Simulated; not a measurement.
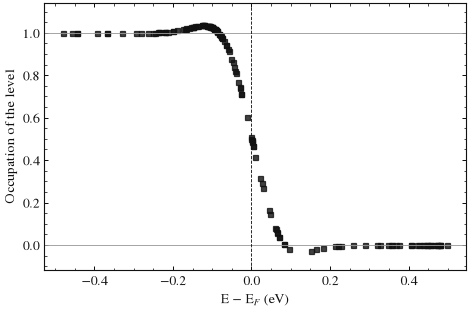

Occupations of the one-electron levels of the k mesh against their energy, from a run on NdAg, space group Pm-3m (No. 221), 2 atoms in the cell, with the program.

**Which smearing scheme was used (Fermi-Dirac, Gaussian, Methfessel-Paxton or cold), and about what width?**

Methfessel-Paxton smearing with a width of 0.1 eV. The occupations overshoot on both sides, up to 1.035 below the Fermi level and down to −0.027 above it; for the first-order scheme these extremes (±0.035) lie 1.22 widths, here 0.12 eV, from the Fermi level.

Timing: the run behind this (2 atoms in its input) took 32 s of wall time on one thread (processor not recorded). The program was a development build.
